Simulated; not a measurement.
**Field-gradient calculation, with input and output: PbF$_{2}$**

System: PbF$_{2}$ (Pnma, 12 atoms in the cell).
Method: DFT, PBE, plane-wave PAW, default files, scalar-relativistic, no spin polarisation.

The structure derives from a Materials Project entry. Figures and captions count atoms from 1; the log counts them from 0 in places.

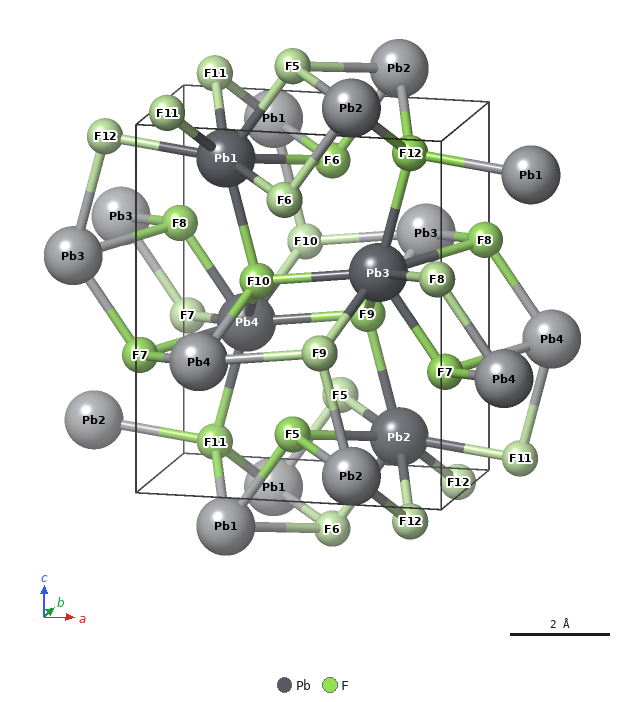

**Figure 1.** The structure (ball-and-stick view of the cell of the calculation, seen slightly off an axis; neighbours outside the cell are drawn fainter; atoms are numbered from 1 in the order of the input).

## Input
```yaml
crystal:
  lattice:
    - [6.40810393, 0.0, 0.0]
    - [0.0, 3.87964277, 0.0]
    - [0.0, 0.0, 7.66379463]
  atoms:
    - { symbol: Pb, position: [0.25507947, 0.25, 0.89405554] }
    - { symbol: Pb, position: [0.74492053, 0.75, 0.10594446] }
    - { symbol: Pb, position: [0.75507947, 0.25, 0.60594446] }
    - { symbol: Pb, position: [0.24492053, 0.75, 0.39405554] }
    - { symbol: F, position: [0.47409676, 0.25, 0.15347941] }
    - { symbol: F, position: [0.52590324, 0.75, 0.84652059] }
    - { symbol: F, position: [0.97409676, 0.25, 0.34652059] }
    - { symbol: F, position: [0.02590324, 0.75, 0.65347941] }
    - { symbol: F, position: [0.6407953, 0.75, 0.43486462] }
    - { symbol: F, position: [0.3592047, 0.25, 0.56513538] }
    - { symbol: F, position: [0.1407953, 0.75, 0.06513538] }
    - { symbol: F, position: [0.8592047, 0.25, 0.93486462] }
kpoints:
  mp_grid: { grid: [4, 7, 4] }
scf:
  occupations: { method: fermi_dirac, width: 0.01 }
hamiltonian:
  xc: pbe
  pseudopotentials: { kind: paw }
output:
  forces: true
  stress: true
  populations: true
  efg: { contact_densities: true }
```

Machine: 1 thread of Arm Neoverse V1, 24 GiB of memory available, shared host.

Run as:
```bash
dft run input.yaml --threads 1 --pin off --max-ram 3072MiB --backend cpu --events-out ev --progress --plain --runs-dir out
```

## Log
```
Pb: output.efg is read without spin–orbit coupling, which moves field gradients at and beside such atoms by some per cent and up to a factor of two; PAW files take it under magnetization.noncollinear and magnetization.spin_orbit
Engine: dft, aarch64-unknown-linux-gnu
Pseudopotentials: kind: paw
Pseudopotential: Pb, paw, valence charge 14, recommended cutoff 420 eV (normal), Pb.paw
Pseudopotential: F, paw, valence charge 7, recommended cutoff 420 eV (normal), F.paw
Functional definition: PBE
  parameter kappa = 0.804
  parameter beta = 0.06672455060314922
  exchange = pbe_x(kappa = kappa, mu = beta*pi^2/3)
  correlation = pbe_c(beta = beta)
Crystal: 12 atoms, lattice volume = 190.531 Å³
Basis set: ecut = 420 eV, 3749 PW (Γ), exchange–correlation on 90×54×108 points (8 copies of the dense FFT grid, shifted against one another)
Bands: 68, of which v1, the nominal top of the filled ones, is band 56 counted from 1 (55 counted from 0)
Symmetry: 8 space group operations
Space group: Pnma (ITA 62), of the structure as read, at distance tolerance 5.8e-5 Å
k-points: 36 of 112
Non-local potential: Pb, projectors of the file, l = 0: 2, l = 1: 2, l = 2: 2, l = 3: 2
Non-local potential: F, projectors of the file, l = 0: 2, l = 1: 2, l = 2: 1
PAW form: soft (Blöchl's): semilocal exchange-correlation on the pseudo side does not see the compensation charge
PAW one-centre angular grid: Pb, 590 points (default); XC on 64 Gauss nodes
PAW one-centre angular grid: F, 110 points (default); XC on 64 Gauss nodes
Initial density: superposition of atomic densities (neutral atoms: chi_scale 0, normalization atom), corrected by the library's trained network
Initial wavefunctions: pseudopotential atomic-orbital guess
Functional: x = pbe(κ = 0.804, μ = 0.2195149727645171), c = pbe(β = 0.06672455060314922)
SCF iter   1: F=—  HF=-54098.452683 eV  |F-HF|=—  |Δ(HF+E_count)|=         —  Δρ=1.25e-3  dr2=2.47e-3  ethr=1.77e-3  ⟨swp⟩=6.4  Hψ=9631  notcnv=0  defer=2
preconditioner: auto → Resta (q_TF=auto, 2.497 Å⁻¹)  ε∞=4.1  [insulator: Δε(μ)=4.329 eV  Ē_g=16.199 eV  σ=0.010 eV  W_gap=1.00  n_scr=44 (ndim 8)  ℏωp=28.5 eV  f_vac=0.034  D(μ)=0.00/eV (n_scr^D=0)  ε∞_Penn≈4.1]
SCF iter   2: F=—  HF=-54098.456230 eV  |F-HF|=—  |Δ(HF+E_count)|=   3.55e-3  Δρ=6.64e-4  dr2=4.94e-4  ethr=2.20e-6  ⟨swp⟩=2.8  Hψ=5231  notcnv=0  defer=263
SCF iter   3: F=—  HF=-54098.456569 eV  |F-HF|=—  |Δ(HF+E_count)|=   3.39e-4  Δρ=2.94e-4  dr2=1.17e-4  ethr=4.41e-7  ⟨swp⟩=2.0  Hψ=3609  notcnv=0  defer=263
SCF iter   4: F=—  HF=-54098.456665 eV  |F-HF|=—  |Δ(HF+E_count)|=   9.61e-5  Δρ=6.49e-5  dr2=8.61e-6  ethr=1.05e-7  ⟨swp⟩=2.0  Hψ=3193  notcnv=0  defer=263
SCF iter   5: F=—  HF=-54098.456718 eV  |F-HF|=—  |Δ(HF+E_count)|=   5.30e-5  Δρ=1.99e-5  dr2=6.19e-7  ethr=7.68e-9  ⟨swp⟩=2.2  Hψ=3568  notcnv=0  defer=263
SCF iter   6: F=—  HF=-54098.456719 eV  |F-HF|=—  |Δ(HF+E_count)|=   7.14e-7  Δρ=1.06e-5  dr2=1.36e-7  ethr=8.93e-11  ⟨swp⟩=9.4  Hψ=12578  notcnv=0
SCF iter   7: F=-54098.456719 eV  HF=-54098.456719 eV  |F-HF|=2.14e-8  |Δ(HF+E_count)|=   1.35e-9  Δρ=5.30e-6  dr2=3.70e-8  ethr=8.93e-11  ⟨swp⟩=4.9  Hψ=7758  notcnv=0
SCF 1 converged in 7 iterations: F = -54098.456719 eV  dr2 = 3.70e-8
  greatest PAW one-centre occupation: 0.984 electrons in one spin orbital (limit 2), on the Pb atom at site 3 (counted from 0), in its partial waves of l = 2
SCF converged after 7 iterations
Free energy (F): -54098.456719 eV
Harris-Foulkes:  -54098.456719 eV  (|F-HF|=2.14e-8)
Internal energy: -54098.456719 eV  (E = F + TS)
E sigma→0 (E₀):  -54098.456719 eV
Fermi energy:    8.340378 eV
--- Per-component energies (eV) ---
  E_band       = -383.196925
  E_kinetic    = 2796.255408
  E_local      = -8241.520348  (includes V_loc(G=0)·N_el)
  E_nonlocal   = 1988.288290
  E_hartree    = 3131.918438
  E_xc         = -1527.458387
  E_vxc        = -1353.961324  (∫ρ·V_xc dr)
  E_paw        = -43208.147171  (= ΣΔE_a)
  E_vpaw       = -1836.109028  (= ΣTr[D̂ρ^β])
  E_aug_tail   = 0.016573  (compensation charges beyond the density's cutoff)
  E_ewald      = -9037.809522
  E_smearing   = -0.000000  (= −TS)
  E_closure    = -0.000000  (closes the sum)
  Σ components = -54098.456719   (vs F -54098.456719, Δ=0.00e0)
--- Forces (eV/Å), atoms counted from 1 ---
  atom   1  Pb     0.02503856     0.00000000    -0.05039834
  atom   2  Pb    -0.02503856     0.00000000     0.05039834
  atom   3  Pb     0.02503856    -0.00000000     0.05039834
  atom   4  Pb    -0.02503856     0.00000000    -0.05039834
  atom   5  F     -0.00272631     0.00000000     0.06593429
  atom   6  F      0.00272631    -0.00000000    -0.06593429
  atom   7  F     -0.00272631     0.00000000    -0.06593429
  atom   8  F      0.00272631    -0.00000000     0.06593429
  atom   9  F     -0.00297318     0.00000000    -0.04195776
  atom  10  F      0.00297318    -0.00000000     0.04195776
  atom  11  F     -0.00297318    -0.00000000     0.04195776
  atom  12  F      0.00297318     0.00000000    -0.04195776
  max |Σ_I F_I| component: 1.39e-17 eV/Å
--- Stress (GPa, compression-positive) ---
        3.690917      -0.000000       0.000000
       -0.000000       3.600075       0.000000
        0.000000       0.000000       3.575249
  P = ⅓ Tr σ = 3.6221 GPa (36.221 kbar)
--- PAW observables at the nuclei: V_zz in 10²¹ V/m², potentials from the cell's mean, atoms counted from 1 ---
  atom   1  Pb V_zz =    -3.651134   η = 0.5957   by run symmetry: allowed
            electrostatic potential = -17478.138361 V   contact ρ = 16532918.565328 e/Å³
  atom   2  Pb V_zz =    -3.651134   η = 0.5957   by run symmetry: allowed
            electrostatic potential = -17478.138361 V   contact ρ = 16532918.565328 e/Å³
  atom   3  Pb V_zz =    -3.651134   η = 0.5957   by run symmetry: allowed
            electrostatic potential = -17478.138361 V   contact ρ = 16532918.565328 e/Å³
  atom   4  Pb V_zz =    -3.651134   η = 0.5957   by run symmetry: allowed
            electrostatic potential = -17478.138361 V   contact ρ = 16532918.565328 e/Å³
  atom   5  F  V_zz =    +1.203717   η = 0.8437   by run symmetry: allowed
            electrostatic potential = -741.971107 V   contact ρ = 3128.558954 e/Å³
  atom   6  F  V_zz =    +1.203717   η = 0.8437   by run symmetry: allowed
            electrostatic potential = -741.971107 V   contact ρ = 3128.558954 e/Å³
  atom   7  F  V_zz =    +1.203717   η = 0.8437   by run symmetry: allowed
            electrostatic potential = -741.971107 V   contact ρ = 3128.558954 e/Å³
  atom   8  F  V_zz =    +1.203717   η = 0.8437   by run symmetry: allowed
            electrostatic potential = -741.971107 V   contact ρ = 3128.558954 e/Å³
  atom   9  F  V_zz =    -2.031866   η = 0.4000   by run symmetry: allowed
            electrostatic potential = -741.741023 V   contact ρ = 3128.720776 e/Å³
  atom  10  F  V_zz =    -2.031866   η = 0.4000   by run symmetry: allowed
            electrostatic potential = -741.741023 V   contact ρ = 3128.720776 e/Å³
  atom  11  F  V_zz =    -2.031866   η = 0.4000   by run symmetry: allowed
            electrostatic potential = -741.741023 V   contact ρ = 3128.720776 e/Å³
  atom  12  F  V_zz =    -2.031866   η = 0.4000   by run symmetry: allowed
            electrostatic potential = -741.741023 V   contact ρ = 3128.720776 e/Å³
--- Band table (eV; the first three rows and the last of 36) ---
  k-point 0: bands = ["-15.2729", "-15.1517", "-14.9151", "-14.9018", "-14.6219", "-14.5892", "-14.5166", "-14.4969", "-8.4676", "-8.4344", "-8.4305", "-8.4193", "-8.4176", "-8.4012", "-8.3955", "-8.3880", "-8.3857", "-8.3560", "-8.3522", "-8.3488", "-8.3354", "-8.3350", "-8.3323", "-8.3284", "-8.3152", "-8.3066", "-8.2785", "-8.2724", "-0.6025", "-0.1793", "-0.0085", "1.0485", "2.5299", "2.6676", "2.7482", "2.9240", "3.0947", "3.1069", "3.2412", "3.3669", "3.6557", "3.7796", "3.9033", "4.0458", "4.0673", "4.0703", "4.0850", "4.0857", "4.1031", "4.1186", "4.1907", "4.3475", "4.4394", "5.8009", "5.8939", "5.9436", "10.5017", "11.0885", "11.8737", "11.8827", "12.9959", "13.5506", "13.5898", "13.8846", "13.9455", "13.9849", "14.1447", "14.6199"]
  k-point 1: bands = ["-15.2556", "-15.1699", "-14.9134", "-14.9043", "-14.6199", "-14.5968", "-14.5101", "-14.4963", "-8.4654", "-8.4429", "-8.4283", "-8.4193", "-8.4154", "-8.3964", "-8.3938", "-8.3897", "-8.3797", "-8.3623", "-8.3618", "-8.3527", "-8.3371", "-8.3369", "-8.3300", "-8.3179", "-8.3116", "-8.3034", "-8.2813", "-8.2754", "-0.5451", "-0.2441", "0.1280", "0.8673", "2.5985", "2.6120", "2.6967", "2.9489", "2.9975", "3.1265", "3.2110", "3.4603", "3.6785", "3.7677", "3.9379", "3.9568", "4.0219", "4.0498", "4.0498", "4.1223", "4.1401", "4.1999", "4.2899", "4.4202", "4.4757", "5.5133", "5.9397", "6.0202", "10.6800", "11.3784", "11.6174", "11.9757", "12.7995", "13.0387", "13.7355", "13.8269", "13.9103", "14.1230", "14.1451", "14.5539"]
  k-point 2: bands = ["-15.2132", "-15.2132", "-14.9092", "-14.9092", "-14.6110", "-14.6110", "-14.4999", "-14.4999", "-8.4570", "-8.4570", "-8.4235", "-8.4235", "-8.4054", "-8.4054", "-8.3827", "-8.3827", "-8.3761", "-8.3761", "-8.3649", "-8.3649", "-8.3341", "-8.3341", "-8.3247", "-8.3247", "-8.3005", "-8.3005", "-8.2822", "-8.2822", "-0.3982", "-0.3982", "0.4759", "0.4759", "2.6157", "2.6157", "2.7800", "2.7800", "3.0070", "3.0070", "3.4125", "3.4125", "3.7287", "3.7287", "3.9384", "3.9384", "3.9912", "3.9912", "4.0932", "4.0932", "4.1847", "4.1847", "4.3788", "4.3788", "4.9838", "4.9838", "6.0147", "6.0147", "11.1135", "11.1135", "12.1215", "12.1215", "12.3351", "12.3351", "13.8434", "13.8434", "13.9822", "13.9822", "14.3753", "14.3753"]
  k-point 35: bands = ["-15.0485", "-15.0485", "-14.9947", "-14.9947", "-14.5849", "-14.5849", "-14.5547", "-14.5547", "-8.4100", "-8.4100", "-8.4050", "-8.4050", "-8.3910", "-8.3910", "-8.3871", "-8.3871", "-8.3364", "-8.3364", "-8.3361", "-8.3361", "-8.3215", "-8.3215", "-8.3073", "-8.3073", "-8.2521", "-8.2521", "-8.2362", "-8.2362", "-0.2202", "-0.2202", "-0.1729", "-0.1729", "2.4093", "2.4093", "2.6311", "2.6311", "3.0510", "3.0510", "3.1332", "3.1332", "3.4931", "3.4931", "3.6005", "3.6005", "4.2311", "4.2311", "4.2957", "4.2957", "4.3310", "4.3310", "4.3735", "4.3735", "5.6863", "5.6863", "5.7694", "5.7694", "11.0183", "11.0183", "11.1190", "11.1190", "13.0498", "13.0498", "13.0805", "13.0805", "13.9193", "13.9193", "14.0180", "14.0180"]
--- Löwdin populations: 12 sites ---
  site symbol       q [e]
     0     Pb     12.8559
     1     Pb     12.8559
     2     Pb     12.8559
     3     Pb     12.8559
     4      F      7.5468
     5      F      7.5468
     6      F      7.5468
     7      F      7.5468
     8      F      7.5179
     9      F      7.5179
    10      F      7.5179
    11      F      7.5179
  spilling = 0.002833 (of n_electrons = 112.000000)
```

## File populations.tsv
```
# site	symbol	l	j	q
# orbitals = lowdin
# n_electrons = 112.000000
# spilling = 0.002833
0	Pb	0_6S	-	1.922312
0	Pb	1_6P	-	0.937102
0	Pb	2_5D	-	9.996528
1	Pb	0_6S	-	1.922312
1	Pb	1_6P	-	0.937102
1	Pb	2_5D	-	9.996528
2	Pb	0_6S	-	1.922312
2	Pb	1_6P	-	0.937102
2	Pb	2_5D	-	9.996528
3	Pb	0_6S	-	1.922312
3	Pb	1_6P	-	0.937102
3	Pb	2_5D	-	9.996528
4	F	0_2S	-	1.921504
4	F	1_2P	-	5.625321
5	F	0_2S	-	1.921504
5	F	1_2P	-	5.625321
6	F	0_2S	-	1.921504
6	F	1_2P	-	5.625321
7	F	0_2S	-	1.921504
7	F	1_2P	-	5.625321
8	F	0_2S	-	1.910261
8	F	1_2P	-	5.607635
9	F	0_2S	-	1.910261
9	F	1_2P	-	5.607635
10	F	0_2S	-	1.910261
10	F	1_2P	-	5.607635
11	F	0_2S	-	1.910261
11	F	1_2P	-	5.607635
```

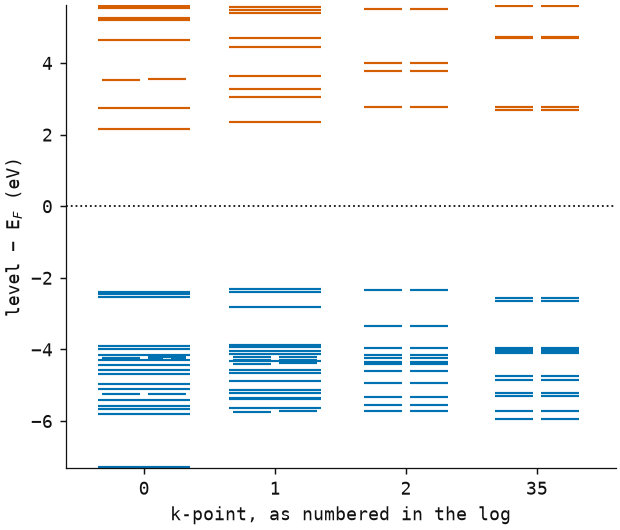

**Figure 2.** Kohn–Sham levels near the Fermi level (dotted) at the few k-points that the log prints; levels within 0.02 eV of each other stand side by side. Among these points the highest filled and lowest empty levels are 4.48 eV apart; the gap on the full mesh, 4.33 eV, has an edge at a point that isn't printed.

## Key numbers

```csv
quantity,value
outcome,converged
space group (tolerance 0.01 Å),Pnma (62)
electrons treated,112
free energy,−54098.4567 eV
Fermi energy,8.340 eV
gap on the k-point mesh,4.33 eV
pressure,3.62 GPa
field gradient V_zz (10²¹ V/m²),"Pb −3.65, Pb −3.65, Pb −3.65, Pb −3.65, F 1.20, F 1.20, F 1.20, F 1.20 (the first 8 of 12 sites)"
largest force (length of the vector),0.066 eV/Å
wall time,44 s
peak memory,0.64 GiB
```

The program warns: the field gradients leave out spin–orbit coupling. Spin–orbit coupling is left out, which matters for Pb.
